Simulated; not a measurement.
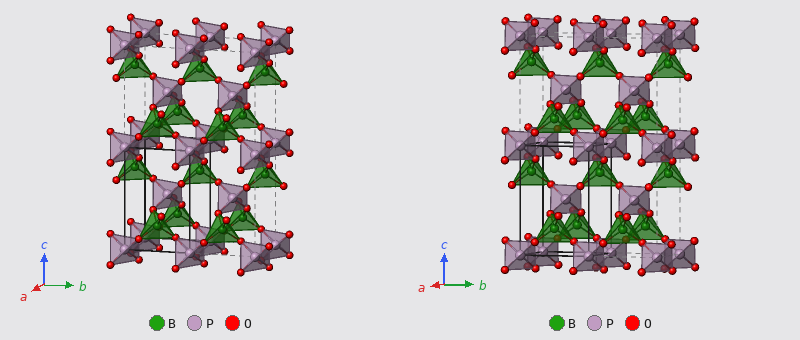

Polyhedra are drawn about B and P (bonds: B–O below 1.6 Å and O–P below 1.7 Å); other atoms are plain spheres. Two views of the same piece.

BPO₄ (space group I-4, No. 82). Coordinates: the geometry relaxed with the program, DFT PBEsol, scalar-relativistic, plane waves, PAW.

Sharing among the drawn polyhedra:

```tsv
site	polyhedron	corner-sharing neighbours	edge-sharing	face-sharing	bond (Å)
B	BO4 tetrahedron	4	0	0	1.47
P	PO4 tetrahedron	4	0	0	1.54
```

They form a three-dimensional framework of corner-sharing tetrahedra.

The PBEsol cell relaxation behind this (6 atoms in its input) needed 47 s of wall time on 2 threads of Arm Neoverse V2, with a peak memory of 0.42 GiB. The host was shared, and the program was a development build.
